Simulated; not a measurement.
# H6PbCBr3N: from the listed structure to its properties, part 2 of 4

Aim: for H6PbCBr3N, find the equilibrium cell and see whether it has a gap, which orbitals make up the states near it and how charge is shared.

DFT LDA, scalar-relativistic, plane waves, PAW.

## 3. Coarse relaxation

input.yaml

```yaml
crystal:
  lattice:
    - [6.038531, 0.0, 0.0]
    - [0.0, 6.05968, 0.0]
    - [-0.007679, 0.0, 6.128174]
  atoms:
    - { symbol: H, position: [0.218258, 0.862101, 0.96819] }
    - { symbol: H, position: [0.177786, 0.0, 0.198636] }
    - { symbol: H, position: [0.825095, 0.851944, 0.061619] }
    - { symbol: H, position: [0.869341, 0.0, 0.811715] }
    - { symbol: H, position: [0.825095, 0.148056, 0.061619] }
    - { symbol: H, position: [0.218258, 0.137899, 0.96819] }
    - { symbol: Pb, position: [0.475266, 0.5, 0.477994] }
    - { symbol: C, position: [0.897311, 0.0, 0.98852] }
    - { symbol: Br, position: [0.430028, 0.5, 0.972748] }
    - { symbol: Br, position: [0.434852, 0.0, 0.512708] }
    - { symbol: Br, position: [0.966538, 0.5, 0.440736] }
    - { symbol: "N", position: [0.140606, 0.0, 0.032465] }
basis:
  ecutwfc: 420
kpoints:
  mp_grid: { grid: [4, 4, 4] }
hamiltonian:
  xc: lda
scf:
  occupations: { method: gaussian, width: 0.1 }
output:
  forces: true
  stress: true
  eigenvalues: true
relax:
  adjacent_minimum: "off"
  f_tol: 0.05
  max_steps: 80
  cell: { stress_tol: 0.5 }
```

Started as:

```bash
> dft run input.yaml --threads 8 --pin off --max-ram 22528MiB --backend cpu --events-out ev --progress --plain --runs-dir out
```

The log of the run:

```text
Warning: RAYON_NUM_THREADS=8 ignored (pool sized by the plan → 8); use --threads N
Engine: dft, x86_64-unknown-linux-gnu
Pseudopotentials: kind: paw
Pseudopotential: H, paw, valence charge 1, recommended cutoff 420 eV (normal), H.paw
Pseudopotential: Pb, paw, valence charge 14, recommended cutoff 420 eV (normal), Pb.paw
Pseudopotential: C, paw, valence charge 4, recommended cutoff 420 eV (normal), C.paw
Pseudopotential: Br, paw, valence charge 7, recommended cutoff 420 eV (normal), Br.paw
Pseudopotential: N, paw, valence charge 5, recommended cutoff 420 eV (normal), N.paw
Functional definition: SPW92
  exchange = slater_x
  correlation = pw_c
Crystal: 12 atoms, lattice volume = 224.239 Å³
Basis set: ecut = 420 eV, 4385 PW (Γ)
Bands: 37, of which v1, the nominal top of the filled ones, is band 25 counted from 1 (24 counted from 0)
Symmetry: 2 space group operations
Space group: Pm (ITA 6), of the structure as read, at distance tolerance 6.1e-5 Å
k-points: 30 of 64 (time reversal used)
Non-local potential: H, projectors of the file, l = 0: 2, l = 1: 1
Non-local potential: Pb, projectors of the file, l = 0: 2, l = 1: 2, l = 2: 2, l = 3: 2
Non-local potential: C, projectors of the file, l = 0: 2, l = 1: 2, l = 2: 1
Non-local potential: Br, projectors of the file, l = 0: 2, l = 1: 2, l = 2: 2
Non-local potential: N, projectors of the file, l = 0: 2, l = 1: 2, l = 2: 1
PAW form: soft (Blöchl's): semilocal exchange-correlation on the pseudo side does not see the compensation charge
PAW frozen core: Pb, regenerated for the run's functional, and the local potential with it (the file was generated under x = pbe(κ = 0.804, μ = 0.2195149727645171), c = pbe(β = 0.06672455060314922))
PAW frozen core: C, regenerated for the run's functional, and the local potential with it (the file was generated under x = pbe(κ = 0.804, μ = 0.2195149727645171), c = pbe(β = 0.06672455060314922))
PAW frozen core: Br, regenerated for the run's functional, and the local potential with it (the file was generated under x = pbe(κ = 0.804, μ = 0.2195149727645171), c = pbe(β = 0.06672455060314922))
PAW frozen core: N, regenerated for the run's functional, and the local potential with it (the file was generated under x = pbe(κ = 0.804, μ = 0.2195149727645171), c = pbe(β = 0.06672455060314922))
PAW one-centre angular grid: H, 110 points (default); XC on 64 Gauss nodes
PAW one-centre angular grid: Pb, 590 points (default); XC on 64 Gauss nodes
PAW one-centre angular grid: C, 110 points (default); XC on 64 Gauss nodes
PAW one-centre angular grid: Br, 110 points (default); XC on 64 Gauss nodes
PAW one-centre angular grid: N, 110 points (default); XC on 64 Gauss nodes
Initial density: superposition of atomic densities (neutral atoms: chi_scale 0, normalization atom), corrected by the library's trained network
Initial wavefunctions: pseudopotential atomic-orbital guess
Functional: x = slater, c = lda
SCF iter   1: F=—  HF=-20400.115746 eV  |F-HF|=—  |Δ(HF+E_count)|=         —  Δρ=6.32e-3  dr2=5.19e-2  ethr=1.77e-3  ⟨swp⟩=8.0  Hψ=6120  notcnv=0  defer=38
preconditioner: auto → Resta (q_TF=auto, 2.125 Å⁻¹)  ε∞=2.5  [insulator: Δε(μ)=1.927 eV  Ē_g=13.957 eV  σ=0.100 eV  W_gap=1.00  n_scr=32 (ndim 8)  ℏωp=17.2 eV  f_vac=0.110  D(μ)=0.00/eV (n_scr^D=0)  ε∞_Penn≈2.5]
SCF iter   2: F=—  HF=-20400.103136 eV  |F-HF|=—  |Δ(HF+E_count)|=   1.26e-2  Δρ=2.71e-3  dr2=1.12e-2  ethr=1.04e-4  ⟨swp⟩=2.1  Hψ=1554  notcnv=0  defer=50
SCF iter   3: F=—  HF=-20400.100252 eV  |F-HF|=—  |Δ(HF+E_count)|=   2.88e-3  Δρ=6.88e-4  dr2=8.25e-4  ethr=2.24e-5  ⟨swp⟩=3.0  Hψ=1673  notcnv=0  defer=50
SCF iter   4: F=—  HF=-20400.100178 eV  |F-HF|=—  |Δ(HF+E_count)|=   7.40e-5  Δρ=1.30e-4  dr2=5.33e-5  ethr=1.65e-6  ⟨swp⟩=2.0  Hψ=1201  notcnv=0  defer=50
SCF iter   5: F=—  HF=-20400.100148 eV  |F-HF|=—  |Δ(HF+E_count)|=   3.01e-5  Δρ=5.39e-5  dr2=8.03e-6  ethr=1.07e-7  ⟨swp⟩=2.0  Hψ=1623  notcnv=0  defer=50
SCF iter   6: F=—  HF=-20400.100151 eV  |F-HF|=—  |Δ(HF+E_count)|=   3.24e-6  Δρ=3.02e-5  dr2=1.87e-6  ethr=1.61e-8  ⟨swp⟩=2.0  Hψ=1621  notcnv=0  defer=50
SCF iter   7: F=-20400.100151 eV  HF=-20400.100151 eV  |F-HF|=2.90e-8  |Δ(HF+E_count)|=   4.01e-8  Δρ=4.78e-6  dr2=6.96e-8  ethr=2.00e-10  ⟨swp⟩=11.9  Hψ=6991  notcnv=0
SCF 1 converged in 7 iterations: F = -20400.100151 eV  dr2 = 6.96e-8
relax step   1: F+E_penalty+E_count = -20400.10015143 eV  Δ(F+E_penalty+E_count) = +0.000e0 eV  max|allowed force component| = 7.544e-1 eV/Å  Δτ_max = 0.0000 Å  P = -2.279 GPa  Ω = 224.239 Å³  (7 SCF iters, dr2 threshold 1.00e-7 eV, accepted)
Crystal: 12 atoms, lattice volume = 197.021 Å³
Basis set: ecut = 420 eV, 3879 PW (Γ)
Initial density: handed on by an earlier stage of this run
Initial wavefunctions: those handed on with the density
iter 1 solved again at ethr=4.36e-4 eV; its pass at ethr=3.10e-3 eV (dr2=2.18e-1 eV) is discarded
SCF iter   1: F=—  HF=-20400.420760 eV  |F-HF|=—  |Δ(HF+E_count)|=         —  Δρ=1.10e-2  dr2=2.18e-1  ethr=4.36e-4  ⟨swp⟩=1.9  Hψ=6907  notcnv=0
preconditioner: auto → Resta (q_TF=auto, 2.171 Å⁻¹)  ε∞=2.6  [insulator: Δε(μ)=1.586 eV  Ē_g=14.375 eV  σ=0.100 eV  W_gap=1.00  n_scr=32 (ndim 8)  ℏωp=18.3 eV  f_vac=0.041  D(μ)=0.00/eV (n_scr^D=0)  ε∞_Penn≈2.6]
SCF iter   2: F=—  HF=-20400.358771 eV  |F-HF|=—  |Δ(HF+E_count)|=   6.20e-2  Δρ=5.75e-3  dr2=5.11e-2  ethr=4.36e-4  ⟨swp⟩=2.1  Hψ=1768  notcnv=0
SCF iter   3: F=—  HF=-20400.342301 eV  |F-HF|=—  |Δ(HF+E_count)|=   1.65e-2  Δρ=8.96e-4  dr2=2.60e-3  ethr=1.02e-4  ⟨swp⟩=2.0  Hψ=1541  notcnv=0
SCF iter   4: F=—  HF=-20400.341877 eV  |F-HF|=—  |Δ(HF+E_count)|=   4.23e-4  Δρ=4.31e-4  dr2=2.88e-4  ethr=5.20e-6  ⟨swp⟩=2.0  Hψ=1622  notcnv=0
SCF iter   5: F=—  HF=-20400.341846 eV  |F-HF|=—  |Δ(HF+E_count)|=   3.17e-5  Δρ=1.44e-4  dr2=4.23e-5  ethr=5.77e-7  ⟨swp⟩=2.0  Hψ=1610  notcnv=0
SCF iter   6: F=—  HF=-20400.341848 eV  |F-HF|=—  |Δ(HF+E_count)|=   2.61e-6  Δρ=3.05e-5  dr2=1.92e-6  ethr=8.45e-8  ⟨swp⟩=2.0  Hψ=1584  notcnv=0
SCF iter   7: F=-20400.341850 eV  HF=-20400.341849 eV  |F-HF|=4.42e-8  |Δ(HF+E_count)|=   1.23e-6  Δρ=9.87e-6  dr2=2.35e-7  ethr=2.40e-9  ⟨swp⟩=12.0  Hψ=6519  notcnv=0
SCF 2 converged in 7 iterations: F = -20400.341850 eV  dr2 = 2.35e-7
relax step   2: F+E_penalty+E_count = -20400.34184952 eV  Δ(F+E_penalty+E_count) = -2.417e-1 eV  max|allowed force component| = 5.681e-1 eV/Å  Δτ_max = 0.1101 Å  P = +0.501 GPa  Ω = 197.021 Å³  energy of the carried Pulay correction = +2.965e-2 eV  (7 SCF iters, dr2 threshold 1.20e-6 eV, accepted)
Crystal: 12 atoms, lattice volume = 199.280 Å³
Basis set: ecut = 420 eV, 3891 PW (Γ)
iter 1 solved again at ethr=5.56e-5 eV; its pass at ethr=3.10e-3 eV (dr2=2.78e-2 eV) is discarded
SCF iter   1: F=—  HF=-20400.366153 eV  |F-HF|=—  |Δ(HF+E_count)|=         —  Δρ=5.64e-3  dr2=2.73e-2  ethr=5.56e-5  ⟨swp⟩=2.0  Hψ=6161  notcnv=0
preconditioner: auto → Resta (q_TF=auto, 2.167 Å⁻¹)  ε∞=2.6  [insulator: Δε(μ)=1.833 eV  Ē_g=14.262 eV  σ=0.100 eV  W_gap=1.00  n_scr=32 (ndim 8)  ℏωp=18.2 eV  f_vac=0.065  D(μ)=0.00/eV (n_scr^D=0)  ε∞_Penn≈2.6]
SCF iter   2: F=—  HF=-20400.360607 eV  |F-HF|=—  |Δ(HF+E_count)|=   5.55e-3  Δρ=2.75e-3  dr2=5.85e-3  ethr=5.47e-5  ⟨swp⟩=2.2  Hψ=1271  notcnv=0
SCF iter   3: F=—  HF=-20400.359614 eV  |F-HF|=—  |Δ(HF+E_count)|=   9.93e-4  Δρ=2.88e-4  dr2=1.18e-4  ethr=1.17e-5  ⟨swp⟩=2.1  Hψ=1338  notcnv=0
SCF iter   4: F=—  HF=-20400.359569 eV  |F-HF|=—  |Δ(HF+E_count)|=   4.51e-5  Δρ=6.45e-5  dr2=1.19e-5  ethr=2.35e-7  ⟨swp⟩=2.0  Hψ=1825  notcnv=0
SCF iter   5: F=-20400.359570 eV  HF=-20400.359570 eV  |F-HF|=2.57e-7  |Δ(HF+E_count)|=   1.80e-6  Δρ=2.27e-5  dr2=1.18e-6  ethr=2.40e-9  ⟨swp⟩=6.9  Hψ=6464  notcnv=0
SCF 3 converged in 5 iterations: F = -20400.359570 eV  dr2 = 1.18e-6
relax step   3: F+E_penalty+E_count = -20400.35957010 eV  Δ(F+E_penalty+E_count) = -1.772e-2 eV  max|allowed force component| = 3.028e-1 eV/Å  Δτ_max = 0.0962 Å  P = -0.033 GPa  Ω = 199.280 Å³  energy of the carried Pulay correction = +2.704e-2 eV  (5 SCF iters, dr2 threshold 1.20e-6 eV, accepted)
[... from here on, the SCF cycles and remarks between the steps are left out ...]
relax step   4: F+E_penalty+E_count = -20400.37214586 eV  Δ(F+E_penalty+E_count) = -1.258e-2 eV  max|allowed force component| = 1.166e-1 eV/Å  Δτ_max = 0.1370 Å  P = -0.263 GPa  Ω = 198.473 Å³  energy of the carried Pulay correction = +2.797e-2 eV  (6 SCF iters, dr2 threshold 1.20e-6 eV, accepted)
relax step   5: F+E_penalty+E_count = -20400.37827209 eV  Δ(F+E_penalty+E_count) = -6.126e-3 eV  max|allowed force component| = 1.940e-1 eV/Å  Δτ_max = 0.1154 Å  P = -0.319 GPa  Ω = 197.761 Å³  energy of the carried Pulay correction = +2.879e-2 eV  (6 SCF iters, dr2 threshold 8.49e-7 eV, accepted)
relax step   6: F+E_penalty+E_count = -20400.38351877 eV  Δ(F+E_penalty+E_count) = -5.247e-3 eV  max|allowed force component| = 6.226e-2 eV/Å  Δτ_max = 0.0522 Å  P = -0.028 GPa  Ω = 196.883 Å³  energy of the carried Pulay correction = +2.981e-2 eV  (5 SCF iters, dr2 threshold 1.20e-6 eV, accepted)
relax step   7: F+E_penalty+E_count = -20400.38595445 eV  Δ(F+E_penalty+E_count) = -2.436e-3 eV  max|allowed force component| = 2.123e-2 eV/Å  Δτ_max = 0.0658 Å  P = +0.031 GPa  Ω = 196.418 Å³  energy of the carried Pulay correction = +3.035e-2 eV  (6 SCF iters, dr2 threshold 2.42e-7 eV, accepted)
relax step   8: F+E_penalty+E_count = -20400.38604904 eV  Δ(F+E_penalty+E_count) = -9.460e-5 eV  max|allowed force component| = 5.615e-2 eV/Å  Δτ_max = 0.0513 Å  P = -0.099 GPa  Ω = 196.749 Å³  energy of the carried Pulay correction = +2.996e-2 eV  (7 SCF iters, accepted)
relax step   9: F+E_penalty+E_count = -20400.38497952 eV  Δ(F+E_penalty+E_count) = +1.070e-3 eV  max|allowed force component| = 1.092e-1 eV/Å  Δτ_max = 0.0307 Å  P = +0.071 GPa  Ω = 197.116 Å³  energy of the carried Pulay correction = +2.954e-2 eV  (6 SCF iters, dr2 threshold 1.97e-7 eV, rejected (line search))
relax step  10: F+E_penalty+E_count = -20400.38649342 eV  Δ(F+E_penalty+E_count) = -4.444e-4 eV  max|allowed force component| = 3.570e-2 eV/Å  Δτ_max = 0.0103 Å  P = +0.004 GPa  Ω = 196.629 Å³  energy of the carried Pulay correction = +3.010e-2 eV  (6 SCF iters, accepted)
Initial wavefunctions: pseudopotential atomic-orbital guess (no wavefunctions were taken with the density)
iter 1 solved again at ethr=4.12e-7 eV; its pass at ethr=3.10e-3 eV (dr2=2.06e-4 eV) is discarded
SCF iter   1: F=—  HF=-20400.366956 eV  |F-HF|=—  |Δ(HF+E_count)|=         —  Δρ=3.55e-4  dr2=2.94e-5  ethr=4.12e-7  ⟨swp⟩=3.7  Hψ=9336  notcnv=0
preconditioner: auto → Resta (q_TF=auto, 2.172 Å⁻¹)  ε∞=2.6  [insulator: Δε(μ)=2.058 eV  Ē_g=14.744 eV  σ=0.100 eV  W_gap=1.00  n_scr=28 (ndim 8)  ℏωp=18.7 eV  f_vac=0.071  D(μ)=0.00/eV (n_scr^D=0)  ε∞_Penn≈2.6]
SCF iter   2: F=—  HF=-20400.366973 eV  |F-HF|=—  |Δ(HF+E_count)|=   1.71e-5  Δρ=1.81e-4  dr2=7.12e-6  ethr=5.87e-8  ⟨swp⟩=2.0  Hψ=1575  notcnv=0
SCF iter   3: F=—  HF=-20400.366983 eV  |F-HF|=—  |Δ(HF+E_count)|=   9.63e-6  Δρ=2.94e-5  dr2=6.91e-7  ethr=1.42e-8  ⟨swp⟩=2.0  Hψ=1316  notcnv=0
SCF iter   4: F=-20400.366983 eV  HF=-20400.366983 eV  |F-HF|=4.07e-9  |Δ(HF+E_count)|=   6.20e-8  Δρ=3.09e-6  dr2=7.95e-9  ethr=2.40e-11  ⟨swp⟩=7.7  Hψ=6496  notcnv=0
SCF 11 converged in 4 iterations: F = -20400.366983 eV  dr2 = 7.95e-9
relax step  11: F+E_penalty+E_count = -20400.36698252 eV  Δ(F+E_penalty+E_count) = +1.951e-2 eV  max|allowed force component| = 3.969e-2 eV/Å  Δτ_max = 0.0000 Å  P = -0.097 GPa  Ω = 196.629 Å³  stress off target by 1.15e-1 GPa  SCF on the basis re-selected at this cell (its energy is not comparable with the rows above)  (4 SCF iters)
basis re-selected at this cell: Δ(F+E_penalty+E_count) = +1.951e-2 eV, ΔP = -0.101 GPa vs the last step (what re-selecting the basis moved, of the pressure what is left beyond the Pulay correction that the steps carried, after the strain that the cell walked since its last selection, with what the two solves' SCF thresholds leave and, on support functions, any second-order correction that the steps lacked; it is no measure of the basis error at this ecutwfc). The dense FFT grid was sized anew with the basis: this SCF ran on 40×40×40 points, the steps before it on 45×45×45, so part of this shift can come from that change (see relax.cell in the input reference). This SCF's stress stands 1.15e-1 GPa from its target on what of the cell is left free (relax.cell.stress_tol is 5.00e-1 GPa) and its largest allowed force component is 3.97e-2 eV/Å (relax.f_tol is 5.00e-2 eV/Å): within both
SCF converged after 4 iterations
Free energy (F): -20400.366983 eV
Harris-Foulkes:  -20400.366983 eV  (|F-HF|=4.07e-9)
Internal energy: -20400.366983 eV  (E = F + TS)
E sigma→0 (E₀):  -20400.366983 eV
Fermi energy:    3.567635 eV
--- Per-component energies (eV) ---
  E_band       = -304.609300
  E_kinetic    = 993.398793
  E_local      = -2976.381434  (includes V_loc(G=0)·N_el)
  E_nonlocal   = 655.018455
  E_hartree    = 1037.446213
  E_xc         = -1161.501912
  E_vxc        = -650.483392  (∫ρ·V_xc dr)
  E_paw        = -16796.007383  (= ΣΔE_a)
  E_vpaw       = -401.046350  (= ΣTr[D̂ρ^β])
  E_aug_tail   = -0.007312  (compensation charges beyond the density's cutoff)
  E_ewald      = -2153.017097
  E_core_change = 0.684697  (= ΣΔE_core)
  E_smearing   = -0.000000  (= −TS)
  E_closure    = -0.000000  (closes the sum)
  Σ components = -20400.366983   (vs F -20400.366983, Δ=0.00e0)
--- Forces (eV/Å), atoms counted from 1 ---
  atom   1  H      0.01113834    -0.00276713     0.00488550
  atom   2  H     -0.00271498    -0.00000000     0.01707404
  atom   3  H      0.00178165    -0.00646884     0.00596599
  atom   4  H      0.01484777     0.00000000    -0.00958126
  atom   5  H      0.00178165     0.00646884     0.00596599
  atom   6  H      0.01113834     0.00276713     0.00488550
  atom   7  Pb     0.00355617     0.00000000     0.00161791
  atom   8  C     -0.01658014    -0.00000000     0.01390933
  atom   9  Br     0.00066561     0.00000000    -0.00468370
  atom  10  Br     0.00185331     0.00000000    -0.00091254
  atom  11  Br    -0.00360255     0.00000000     0.00056512
  atom  12  N     -0.02395817     0.00000000    -0.03969446
  max |Σ_I F_I| component: 9.30e-5 eV/Å
--- Stress (GPa, compression-positive) ---
       -0.098909       0.000000      -0.021358
        0.000000      -0.106627       0.000000
       -0.021358       0.000000      -0.085500
  P = ⅓ Tr σ = -0.0970 GPa (-0.970 kbar)
--- Band table (eV; the first three rows and the last of 30) ---
  k-point 0: bands = ["-16.6960", "-13.8709", "-13.8323", "-13.7047", "-13.6912", "-13.6786", "-12.0047", "-11.3372", "-11.0718", "-9.7325", "-6.3642", "-6.2135", "-4.4267", "-4.2435", "-2.1039", "-2.0272", "-1.4509", "-1.4343", "-1.1986", "0.5018", "0.6121", "0.7933", "0.8397", "1.0601", "1.1543", "6.2664", "7.3021", "7.5083", "7.7264", "8.3062", "8.6336", "8.6604", "9.6389", "10.0122", "10.3877", "10.9128", "10.9990"]
  k-point 1: bands = ["-16.6938", "-13.8580", "-13.8149", "-13.7052", "-13.6922", "-13.6786", "-11.9410", "-11.4678", "-11.0711", "-9.7262", "-6.3596", "-6.1904", "-4.6198", "-4.4391", "-2.0736", "-2.0235", "-1.3950", "-1.2062", "-0.5017", "0.3920", "0.4530", "0.7043", "0.8767", "1.0639", "1.2437", "6.4983", "6.6764", "7.5772", "7.7996", "8.0600", "8.7056", "8.9550", "9.5045", "9.6860", "10.5027", "10.8377", "10.8717"]
  k-point 2: bands = ["-16.6916", "-13.8532", "-13.7885", "-13.7057", "-13.6934", "-13.6786", "-11.7696", "-11.7057", "-11.0711", "-9.7203", "-6.3549", "-6.1689", "-4.8698", "-4.4748", "-2.0469", "-2.0197", "-1.3523", "-1.1011", "0.2652", "0.2859", "0.2994", "0.6126", "0.9109", "1.0622", "1.5974", "5.1194", "7.0923", "7.6131", "7.7930", "8.1555", "9.0597", "9.4663", "9.7271", "9.7418", "10.0979", "10.4193", "10.4438"]
  k-point 29: bands = ["-16.6822", "-13.7617", "-13.7339", "-13.7117", "-13.7010", "-13.6859", "-11.7598", "-11.6149", "-11.2951", "-9.7763", "-6.2916", "-6.2337", "-6.1055", "-4.3768", "-2.0858", "-2.0056", "-0.3805", "0.0333", "0.1487", "0.5549", "0.6922", "0.9570", "1.3236", "1.3481", "2.5403", "4.5984", "4.5986", "4.9300", "7.7049", "8.7762", "9.0843", "9.3994", "9.6670", "10.0510", "10.3579", "10.7509", "11.0461"]
--- Relaxed structure (10 steps of the walk, 9 accepted, 1 SCFs on fresh bases) ---
  F+E_penalty+E_count = -20400.36698252 eV   max|allowed force component| = 3.969e-2 eV/Å   (the final SCF, on the basis selected at the relaxed cell)
  cell:  # Å, volume = 196.6286 Å³
    - [5.77798680134574, 3.6748064155946456e-17, 0.010541486777075348]
    - [3.687676843995762e-17, 5.727523598790357, 7.678872293295983e-33]
    - [0.003350302340268353, -4.673129684247145e-20, 5.941603024975785]
  atoms:
    - { symbol: H, position: [0.23083550261575575, 0.8519692786238242, 1.0121361029608682] }
    - { symbol: H, position: [0.13102558374305076, 2.3856093005691035e-20, 0.2348165468148304] }
    - { symbol: H, position: [0.8107725989114867, 0.8424337783322359, 0.009840501757717895] }
    - { symbol: H, position: [0.9241594733526484, 2.3856093005693373e-20, 0.7723548611478759] }
    - { symbol: H, position: [0.8107725989114867, 0.1575662216677638, 0.009840501757717895] }
    - { symbol: H, position: [0.23083550261575575, 0.14803072137617515, 1.0121361029608682] }
    - { symbol: Pb, position: [0.47863657601200055, 0.49999999999999983, 0.48943207215123424] }
    - { symbol: C, position: [0.9051962772925373, 2.3856093005694378e-20, 0.9565488206918215] }
    - { symbol: Br, position: [0.4406861577952304, 0.49999999999999983, 0.9854038985236018] }
    - { symbol: Br, position: [0.408337478227675, 2.3856093005683003e-20, 0.5503013923275982] }
    - { symbol: Br, position: [0.9716984693540626, 0.49999999999999983, 0.40300506462237384] }
    - { symbol: N, position: [0.1354777811683099, 2.3856093005690857e-20, 0.05932413428348954] }
```

Run time: 82 s. Hardware: 8 threads of Intel Xeon at 2.50GHz (Skylake/Cascade Lake), shared host; peak memory 0.84 GiB.

Step by step:

```
step  E - E(step 1) (eV/cell)  largest force component (eV/Å)  pressure (GPa)  volume (Å³)
   1                   0.0000                          0.7544           -2.28       224.24
   2                  -0.2417                          0.5681            0.50       197.02
   3                  -0.2594                          0.3028           -0.03       199.28
   4                  -0.2720                          0.1166           -0.26       198.47
   5                  -0.2781                          0.1940           -0.32       197.76
   6                  -0.2834                          0.0623           -0.03       196.88
   7                  -0.2858                          0.0212            0.03       196.42
   8                  -0.2859                          0.0562           -0.10       196.75
   9                  -0.2848                          0.1092            0.07       197.12
  10                  -0.2863                          0.0357            0.00       196.63
  11                  -0.2668                          0.0397           -0.10       196.63
```

Step 1 is the start. Step 11 repeats the geometry before it on a plane-wave basis chosen anew for that cell, so its energy need not be comparable with the rows above. Step 9 was tried and not accepted.

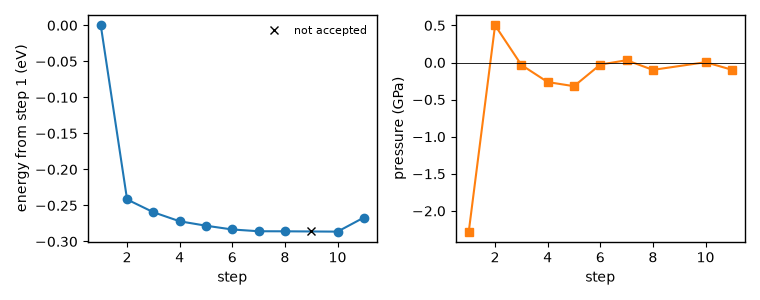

Energy and pressure along the relaxation.

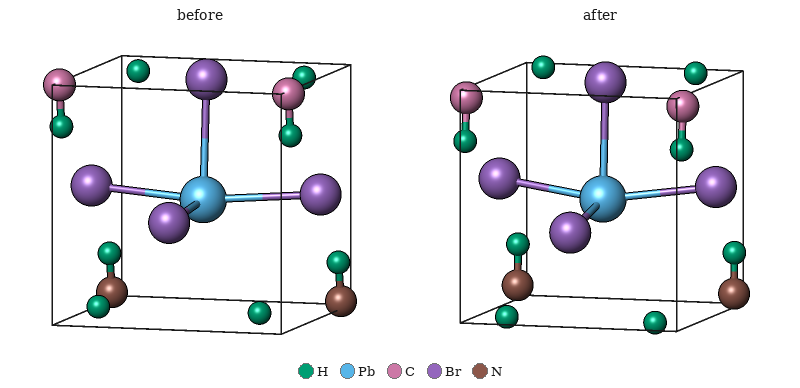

Before and after, at one scale.

|  | before | after | change |
| --- | --- | --- | --- |
| a (Å) | 6.039 | 5.778 | -4.3 % |
| b (Å) | 6.060 | 5.728 | -5.5 % |
| c (Å) | 6.128 | 5.942 | -3.0 % |
| β (°) | 90.07 | 89.86 | -0.2 % |
| volume (Å³/atom) | 18.69 | 16.39 | -12.3 % |
| shortest distance (Å) | 1.036 | 1.043 | +0.7 % |
| space group (0.01 Å) | Pm | Pm | same |

Forces and stress were held to the start's 2 operations: a distortion of lower symmetry was not tested.

[end of part 2 of 4]
